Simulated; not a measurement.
# Relaxation around Sn on the Zn site in ZnO

Sn on the Zn site in ZnO, a crystal with space group P6₃mc: neutral, in a supercell of 72 atoms. The atoms were relaxed with r²SCAN.

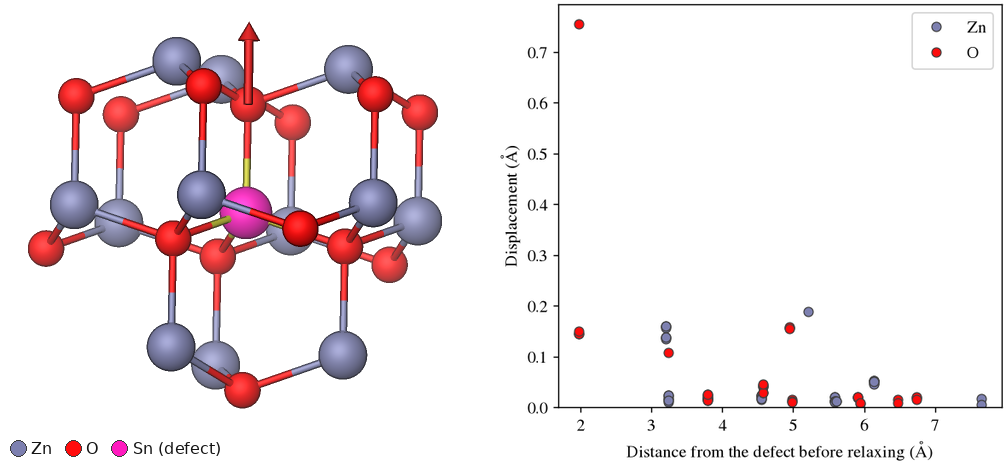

Left: the surroundings of the defect before relaxing, with arrows 2 times as long as the displacements. Right: how far each other atom moves.

The nearest neighbours of the Sn atom are four O. Their distance from it grows from 1.97 to 2.24 Å on average. They don't all do so alike: afterwards they lie between 2.13 and 2.57 Å away. Sn itself leaves the site's centre by 0.16 Å. The largest displacement of another atom is 0.76 Å; beyond 4.9 Å, half the shortest distance between a defect and its periodic image, no atom moves by more than 0.19 Å.

The run (relaxation of atoms, r2SCAN, Zn35SnO36, 72 atoms, k-mesh 1×1×1, cutoff 500 eV) took 5.2 min on 4 threads of Arm Neoverse V1, shared host.
